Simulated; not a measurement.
# Polarisability and absorbance of two-dimensional CdF2 (model structure), part 2 of 2

Aim: how much light one layer of CdF2 (model structure) absorbs, and at which energies. The cell was made here by substitution or stacking, whether or not such a phase is known.

DFT, PBE, plane-wave PAW, default files, scalar-relativistic, independent-particle optical response without local fields.

So far: Starting point; Relaxation.

## Step 3: Ground state and bands

First the ground state: is it a metal or has it a gap?

This step: DFT, PBE, plane-wave PAW, default files, scalar-relativistic, ground state.

The cell differs from the one that the last finished run ended in (c 28.211 → 16.870 Å).

input.yaml reads:

```yaml
crystal:
  lattice:
    - [3.8618591873, 0.0, 0.0]
    - [0.0, 3.8618591873, 0.0]
    - [0.0, 0.0, 16.87]
  atoms:
    - { symbol: Cd, position: [0.0, 0.0, 0.5] }
    - { symbol: F, position: [0.5, 0.0, 0.4444906017] }
    - { symbol: F, position: [0.0, 0.5, 0.5555093983] }
kpoints:
  mp_grid: { grid: [7, 7, 1] }
  band_path:
    path: [[0.5, 0.5, 0.0], [0.0, 0.0, 0.0], [0.0, 0.5, 0.0], [0.5, 0.5, 0.0]]
    npoints: 20
scf:
  occupations: { method: fermi_dirac, width: 0.05 }
  n_extra_bands: 7
hamiltonian:
  xc: pbe
  pseudopotentials: { kind: paw }
output:
  forces: true
  stress: true
  populations: true
  write_bands: true
  write_density: true
  write_potential: true
  elf: true
  volumetric_format: npy
```

On the command line:

```bash
dft run input.yaml --threads 4 --pin off --max-ram 8192MiB --backend cpu --events-out ev --progress --plain --runs-dir out
```

Numbers of over 12 decimals in the logs are rounded to 6 here.

Output:

```text
[...]
Crystal: 3 atoms, lattice volume = 251.598 Å³
Basis set: ecut = 420 eV, 4961 PW (Γ), exchange–correlation on 54×54×240 points (8 copies of the dense FFT grid, shifted against one another)
Bands: 24, of which v1, the nominal top of the filled ones, is band 17 counted from 1 (16 counted from 0)
Symmetry: 8 space group operations
[...]
k-points: 10 of 49
[...]
SCF iter   1: F=—  HF=-9871.507129 eV  |F-HF|=—  |Δ(HF+E_count)|=         —  Δρ=1.04e-3  dr2=6.02e-3  ethr=1.77e-3  ⟨swp⟩=6.3  Hψ=1177  notcnv=0  defer=3
[...]
SCF iter   7: F=-9871.507045 eV  HF=-9871.507045 eV  |F-HF|=2.62e-9  |Δ(HF+E_count)|=   9.03e-8  Δρ=2.11e-6  dr2=6.56e-9  ethr=2.94e-10  ⟨swp⟩=14.5  Hψ=1623  notcnv=0
SCF 1 converged in 7 iterations: F = -9871.507045 eV  dr2 = 6.56e-9
[...]
NSCF: frozen V_eff on 61 k-points
WARN: The output density's exchange-correlation potential varies sharply where the density is thin. Do not read a vacuum level from v_tot or v_xc, or from such a field of the output density. On a cell that repeats whose density bears no net charge and no dipole along the vacuum's axis use v_es (v_loc + v_h of the components); under efield.dipole_correction with no amplitude use v_es + v_field, which holds any externa [...]
SCF converged after 7 iterations
Free energy (F): -9871.507045 eV
[...]
Internal energy: -9871.507045 eV  (E = F + TS)
E sigma→0 (E₀):  -9871.507045 eV
Fermi energy:    -4.148635 eV
[...]
--- Forces (eV/Å), atoms counted from 1 ---
  atom   1  Cd     0.00000000     0.00000000     0.00000000
  atom   2  F      0.00000000     0.00000000     0.00137833
  atom   3  F      0.00000000     0.00000000    -0.00137833
  max |Σ_I F_I| component: 1.83e-27 eV/Å
--- Stress (GPa, compression-positive) ---
        0.007621       0.000000      -0.000000
        0.000000       0.007621       0.000000
       -0.000000       0.000000      -0.002021
  P = ⅓ Tr σ = 0.0044 GPa (0.044 kbar)
--- Band table (eV; the first three rows and the last of 10) ---
  k-point 0: bands = [... 13 lower, -7.2271, -6.3820, -6.3820, -6.2611, -2.3095, 0.8874, 2.2008, 3.0068, ... 3 higher]
  k-point 1: bands = [... 13 lower, -7.2421, -6.5179, -6.3948, -6.1787, -2.0001, 1.1072, 2.3976, 3.2163, ... 3 higher]
  k-point 2: bands = [... 13 lower, -7.1253, -6.6534, -6.4321, -6.1570, -1.2292, 1.7050, 2.9548, 3.7311, ... 3 higher]
  k-point 9: bands = [... 13 lower, -7.1858, -6.6886, -6.6813, -6.6297, 1.3793, 3.3190, 3.4674, 4.2062, ... 3 higher]
--- Löwdin populations: 3 sites ---
  site symbol       q [e]
     0     Cd     18.4119
     1      F      7.7149
     2      F      7.7149
  spilling = 0.004653 (of n_electrons = 34.000000)
```

Elapsed: 1.8 s, on 4 threads of AMD EPYC 9R45, shared host; peak memory 0.6 GiB; 6.1 s of CPU time.

Read-outs, printed or worked out from the files:

* free energy: -9871.5070 eV
* Fermi energy: -4.149 eV
* gap by band count: 3.823 eV
* electrons: 34
* symmetry operations: 8
* gap on the k-mesh: 3.823 eV
* gap on the path: 3.819 eV
* least direct gap on the path: 3.952 eV

There is a gap, 3.82 eV on the path, so no carriers' term is needed.

Electronic bands along the path, in eV, zero at the Fermi level; v1 is the highest filled band, c1 the lowest empty one:

```tsv
point	v4	v3	v2	v1	c1	c2	c3	c4
M	-3.04	-2.62	-2.54	-2.54	5.94	7.36	7.36	8.58
Γ	-3.08	-2.23	-2.23	-2.11	1.84	5.04	6.35	7.16
X	-2.81	-2.59	-2.34	-2.03	3.96	6.49	6.82	8.33
M	-3.04	-2.62	-2.54	-2.54	5.94	7.36	7.36	8.58
```

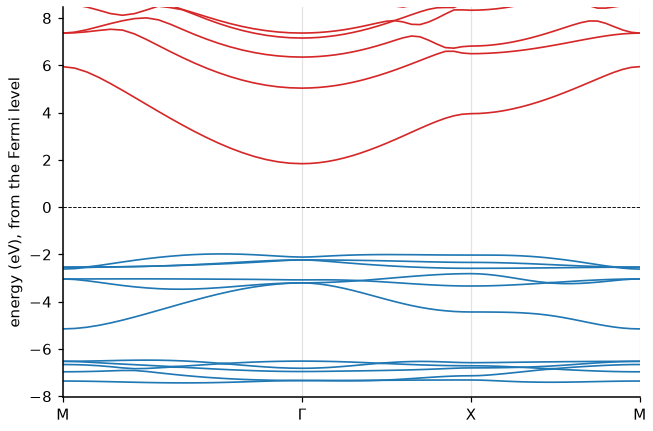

Electronic bands along the path; lines of filled and empty bands in two colours.

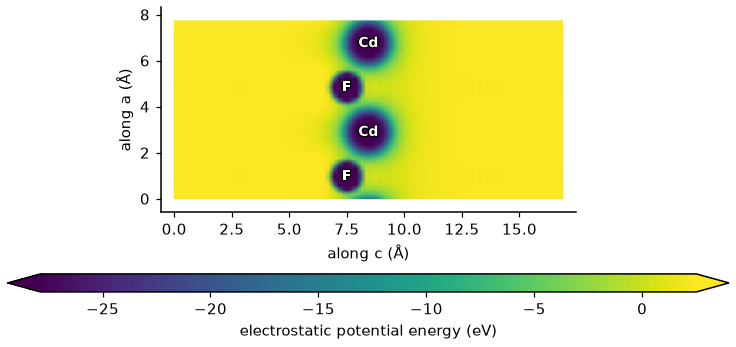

Electrostatic potential energy in the ca plane at fractional y = 0.000, with atoms of Cd and F within 0.2 Å of it. With pseudopotentials it is smooth inside the atoms' cores, unlike the true potential. The map starts off the cell's origin, so that atoms lie inside it.

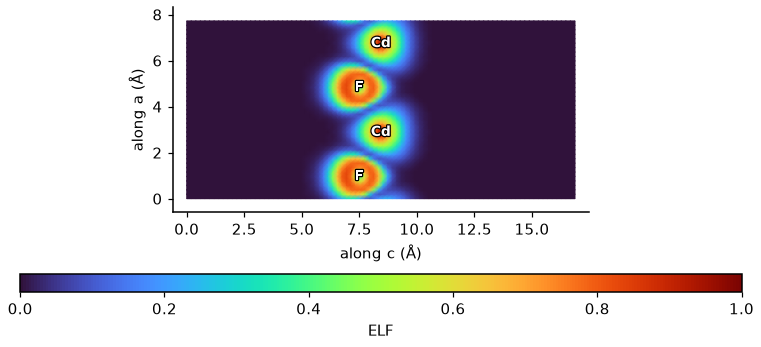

ELF in the ca plane at fractional y = 0.000, with atoms of Cd and F within 0.2 Å of it. It is the smooth field of the valence electrons, not physical close to the nuclei. The map starts off the cell's origin, so that atoms lie inside it.

## Step 4: Spectrum

With the density converged, the vertical transitions are summed over the zone.

This step: DFT, PBE, plane-wave PAW, default files, scalar-relativistic, independent-particle optical response without local fields.

input.yaml, the sections that differ from step 3:

```yaml
kpoints:
  mp_grid: { grid: [7, 7, 1] }
scf:
  occupations: { method: fixed }
output:
  optics:
    e_range: [0, 15]
    de: 0.05
    sigma: 0.1
    nscf_kmesh: { grid: [12, 12, 1] }
    bands: { spectra_wanted_up_to: 15 }
# crystal, hamiltonian: as in step 3
```

Output:

```text
[...]
Crystal: 3 atoms, lattice volume = 251.598 Å³
Basis set: ecut = 420 eV, 4961 PW (Γ)
Bands: 21, of which v1, the nominal top of the filled ones, is band 17 counted from 1 (16 counted from 0)
Symmetry: 8 space group operations
[...]
k-points: 10 of 49
[...]
SCF iter   1: F=—  HF=-9871.507030 eV  |F-HF|=—  |Δ(HF+E_count)|=         —  Δρ=1.06e-3  dr2=6.05e-3  ethr=1.77e-3  ⟨swp⟩=5.0  Hψ=877  notcnv=0  defer=9
[...]
SCF iter   9: F=-9871.507119 eV  HF=-9871.507119 eV  |F-HF|=1.27e-11  |Δ(HF+E_count)|=  1.36e-10  Δρ=3.69e-8  dr2=2.82e-12  ethr=1.00e-12  ⟨swp⟩=6.9  Hψ=892  notcnv=0
SCF 1 converged in 9 iterations: F = -9871.507119 eV  dr2 = 2.82e-12
[...]
output.optics: what the bands over the 49 summed would add to eps1, eps2 and the energy-loss function is held between a lower and an upper bound (10 Lanczos steps). eps1, eps2 and their loss function (loss_summed_bands) are given on every row as the summed bands alone make them. Along an axis, on a row where the two bounds hold the loss function to about 1 % of the greater of itself and 0.5 % of |1/eps|, its cell (loss_completed) is given, with the completed eps1 and eps2 that it is formed of (a cell that is left empty reads nan in the table and null in the record). The two bounds hold it so along every axis on all 301 rows up to 15.000 eV. [rest of the remark cut]
SCF converged after 9 iterations
Free energy (F): -9871.507119 eV
[...]
Internal energy: -9871.507119 eV  (E = F + TS)
E sigma→0 (E₀):  -9871.507119 eV
Fermi energy:    -6.132583 eV
[...]
--- Band table (eV; the first three rows and the last of 10) ---
  k-point 0: bands = [... 13 lower, -7.2271, -6.3820, -6.3820, -6.2612, -2.3096, 0.8880, 2.1957, 3.0033]
  k-point 1: bands = [... 13 lower, -7.2421, -6.5179, -6.3948, -6.1787, -2.0002, 1.1078, 2.3928, 3.2128]
  k-point 2: bands = [... 13 lower, -7.1253, -6.6535, -6.4321, -6.1571, -1.2293, 1.7057, 2.9513, 3.7254]
  k-point 9: bands = [... 13 lower, -7.1858, -6.6886, -6.6814, -6.6297, 1.3793, 3.3187, 3.4670, 4.2072]
```

The job ended after 9.6 s (4 threads; peak memory 1 GiB).

Numbers from this step:

| Property | Result |
| --- | --- |
| static polarisability along x | 0.4666 Å |
| onset (0.5 % absorbance, or the direct gap if higher) | 4.013 eV |
| strongest absorbance peak | 13.89 eV |
| peak absorbance | 4.369 % |
| least direct gap on the mesh | 3.952 eV |
| bands summed | 49 |
| spectra valid up to | 19.79 eV |
| program's estimate of the k-sum error in Im epsilon | 0.16 % |
| electrons in the f-sum | 6.606 |

The absorbance of the free sheet, E ∥ x or y has structure finer than the step of the table below, so its rows give means over 0.5 eV, whole bins alone (the curve runs from 0 to 15 eV). Peaks (eV: height): 6.75: 1.96, 9.90: 3.51, 13.90: 4.37.

Absorbance of the free sheet, E ∥ x or y against photon energy; means over each step:

```tsv
photon energy (eV)	absorbance of the free sheet, E ∥ x or y (%)
3.5	2.9e-5
4.0	0.606
4.5	1.29
5.0	1.20
5.5	1.31
6.0	1.34
6.5	1.57
7.0	1.52
7.5	1.26
8.0	0.931
8.5	1.62
9.0	1.83
9.5	2.72
10.0	3.16
10.5	2.88
11.0	2.97
11.5	2.36
12.0	2.24
12.5	2.66
13.0	3.01
13.5	3.17
14.0	3.85
14.5	2.69
```

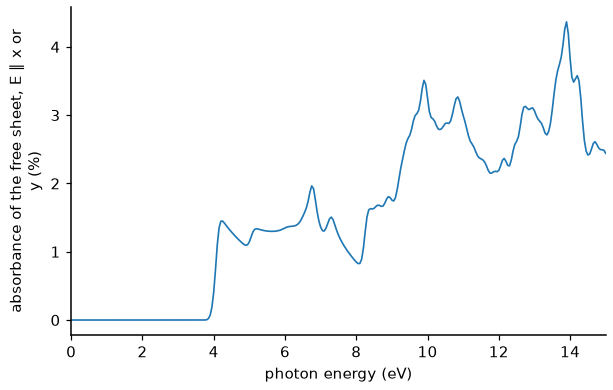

Absorbance of the free sheet, E ∥ x or y against photon energy.

The Im polarisability per area, E ∥ x or y has structure finer than the step of the table below, so its rows give means over 1 eV, whole bins alone (the curve runs from 0 to 15 eV). Peaks (eV: height): 4.2: 0.549, 6.8: 0.466, 9.9: 0.577, 12.7: 0.398, 13.9: 0.516.

The Im polarisability per area, E ∥ x or y by photon energy; means over each step:

```tsv
photon energy (eV)	Im polarisability per area, E ∥ x or y (Å)
3	0
4	0.241
5	0.393
6	0.359
7	0.353
8	0.225
9	0.348
10	0.489
11	0.417
12	0.307
13	0.366
14	0.411
```

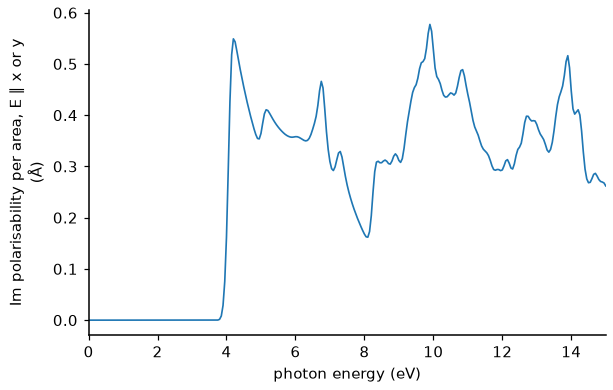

Im polarisability per area, E ∥ x or y, plotted against photon energy.

Re polarisability per area, E ∥ x or y against photon energy:

```tsv
photon energy (eV)	Re polarisability per area, E ∥ x or y (Å)
0	0.467
1	0.474
2	0.502
3	0.570
4	1.02
5	0.511
6	0.388
7	0.233
8	0.335
9	0.392
10	0.189
11	0.0852
12	0.158
13	0.117
14	-0.0330
15	0.0133
```

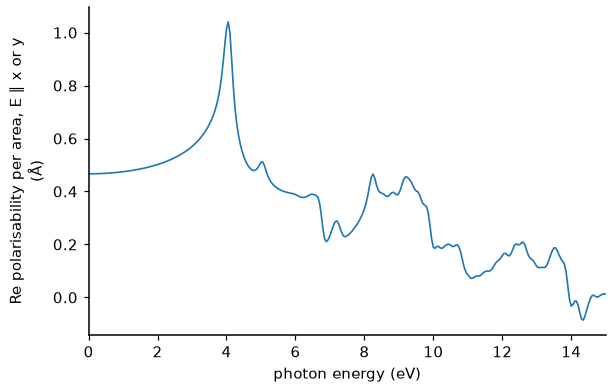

Re polarisability per area, E ∥ x or y, plotted against photon energy.

## Step 5: Static response with local fields

A static field by perturbation theory: the induced potential is included, and the Born charges come with it.

This step: DFT, PBE, plane-wave PAW, default files, scalar-relativistic, static field response by perturbation theory with local fields.

input.yaml, the sections that differ from step 4:

```yaml
crystal:
  lattice:
    - [3.8618591873, 0.0, 0.0]
    - [0.0, 3.8618591873, 0.0]
    - [0.0, 0.0, 16.87]
  atoms:
    - { symbol: Cd, position: [0.0, 0.0, 0.5] }
    - { symbol: F, position: [0.5, 0.0, 0.4444906017] }
    - { symbol: F, position: [0.0, 0.5, 0.5555093983] }
  periodic: [true, true, false]
dielectric: {}
# kpoints, scf, hamiltonian: as in step 4
# output: removed
```

Output:

```text
[...]
Warning: crystal.symmetry: narrowed to the stabiliser of the run's FFT grids — unitary ops 8 → 4. A dielectric: run reduces its k-points by its symmetry operations and, unless it solves one direction alone, fills in the field directions that it does not solve by them, which is exact only for operations that map its FFT grids onto themselves: under any other, a row that it fills in would bear another direction's share of the grids' error, or an atom's Born charges a like atom's. Excluded: 4 operations. The run can therefore solve more perturbations, solve them on more k-points, or both, and cost more. [rest of the remark cut]
[...]
Crystal: 3 atoms, lattice volume = 410.816 Å³
Basis set: ecut = 420 eV, 8133 PW (Γ), exchange–correlation on 54×54×384 points (8 copies of the dense FFT grid, shifted against one another)
Bands: 21, of which v1, the nominal top of the filled ones, is band 17 counted from 1 (16 counted from 0)
Symmetry: 8 space group operations
k-points: 25 of 49 (irreducible under 1 space group operation, time reversal used)
[...]
SCF iter   1: F=—  HF=-9871.508003 eV  |F-HF|=—  |Δ(HF+E_count)|=         —  Δρ=7.85e-4  dr2=5.97e-3  ethr=1.77e-3  ⟨swp⟩=6.1  Hψ=2564  notcnv=0  defer=33
[...]
SCF iter   8: F=-9871.507015 eV  HF=-9871.507015 eV  |F-HF|=1.35e-10  |Δ(HF+E_count)|=  5.48e-10  Δρ=1.67e-7  dr2=5.06e-11  ethr=1.00e-12  ⟨swp⟩=15.5  Hψ=3058  notcnv=0
SCF 1 converged in 8 iterations: F = -9871.507015 eV  dr2 = 5.06e-11
[...]
DFPT response loops at Γ: preconditioner auto → none (the input reference at scf.mixing.eps_inf says where Resta's filter doesn't serve); β = 0.50; Broyden in place of MSR1
SCF converged after 8 iterations
Free energy (F): -9871.507015 eV
[...]
Internal energy: -9871.507015 eV  (E = F + TS)
E sigma→0 (E₀):  -9871.507015 eV
Fermi energy:    -8.457609 eV
[...]
--- Band table (eV; the first three rows and the last of 25) ---
  k-point 0: bands = [... 13 lower, -9.5522, -8.7070, -8.7070, -8.5862, -4.6345, -1.4389 (-1.4389°), -0.0383, 0.2285]
  k-point 1: bands = [... 13 lower, -9.5672, -8.8429, -8.7198, -8.5037, -4.3251, -1.2192 (-1.2192°), 0.1566, 0.4363]
  k-point 2: bands = [... 13 lower, -9.4503, -8.9785, -8.7571, -8.4821, -3.5542, -0.6213 (-0.6213°), 0.6980, 1.0467]
  k-point 24: bands = [... 13 lower, -9.5126, -9.0435, -8.8491, -8.5219, -2.4355, 0.3689 (0.3689°), 0.3851, 1.9833]
  ° read free of the cell's end (the report's vacuum.weakly_bound_levels)
--- Dielectric response (ions clamped): 3 representative field directions + reference, on 25 of 49 k-points (Σ response iterations 24) ---
  ε∞ (high-frequency dielectric tensor):
        1.199707    -0.000000     0.000000
       -0.000000     1.199707    -0.000000
        0.000000     0.000000     1.073485
  α∞ (the layer's polarisability for a field applied outside it; Å, Gaussian; ε∞ is over the cell's 27.546 Å):
        0.437763    -0.000000     0.000000
       -0.000000     0.437763    -0.000000
        0.000000     0.000000     0.161081
  Born effective charges Z* (e; rows j = field, columns β = displacement):
    site 0:
         2.41906   -0.00000    0.00000
         0.00000    2.41906    0.00000
         0.00000   -0.00000    0.82383
    site 1:
        -1.73094    0.00000   -0.00000
         0.00000   -0.68812    0.00000
        -0.00000    0.00000   -0.41191
    site 2:
        -0.68812    0.00000   -0.00000
        -0.00000   -1.73094   -0.00000
        -0.00000    0.00000   -0.41191
  Z* charge neutrality: 1.189e-4 e pre-enforcement
  k-mesh period / interband length: 27.0 Å / 1.06 Å = 25.59 at k = (0.0000, 0.0000, 0.0000), direct gap 3.952 eV — 14 or more, which is no proof of convergence; an axis of the mesh has one division: compare the results on two meshes, or along an axis of vacuum in a longer cell
```

The job ended after 12 s (4 threads; peak memory 1.2 GiB; 45 s of CPU time).

Numbers from this step:

* static polarisability along x: 0.4378 Å

Polarisability per area with local fields (Å):

```
0.4378 0.0000 0.0000
0.0000 0.4378 0.0000
0.0000 0.0000 0.1611
```

Diagonal elements. Born, by row:

```tsv
atom	Z*xx (e)	Z*yy (e)	Z*zz (e)
Cd1	2.419	2.419	0.824
F2	-1.731	-0.688	-0.412
F3	-0.688	-1.731	-0.412
```

The principal values of the polarisability per area with local fields are 0.1611, 0.4378 and 0.4378 Å.

## Step 6: What came out

| Property | Result |
| --- | --- |
| gap on the path | 3.82 eV |
| least direct gap on the path | 3.95 eV |
| static polarisability along x | 0.467 Å |
| onset (0.5 % absorbance, or the direct gap if higher) | 4.01 eV |
| strongest absorbance peak | 13.9 eV |
| peak absorbance | 4.37 % |
| static polarisability along x (static response with local fields) | 0.438 Å |

In words: At this level (PBE, independent particles) the CdF2 sheet has a static in-plane polarisability of 0.47 Å (0.44 Å with local fields) and absorbs 0.0 % of green light at normal incidence. The gap is indirect (3.82 eV), so absorption without phonons can begin only at the direct gap of 3.95 eV. In the base run the highest peak of the absorbance is 4.4 % of normally incident light, at 13.89 eV (E ∥ x, up to 15 eV). With local fields and the functional's kernel the static response is 0.438 against 0.467 for independent particles (-6 %). In the base spectrum excitons and phonon-assisted transitions are missing, and so are local fields; PBE gaps are as a rule too small, which pulls the onset down and the polarisability up. In the base run ε includes the program's bounded estimate of what the bands above those summed add. In the base run the cell is 16.9 Å high, and the in-plane polarisability is (ε − 1) times that height over 4π; a run in another cell uses its own height.

[Logs are printed without paths, hosts, clocks, repeated set-up lines and the standing remarks that a program may print on its own settings, such as how far it seeks lower states.]

[Hosts, paths, dates, database ids (printed as entryN), source tags and the programs' standing remarks are cut or masked in the printed files.]
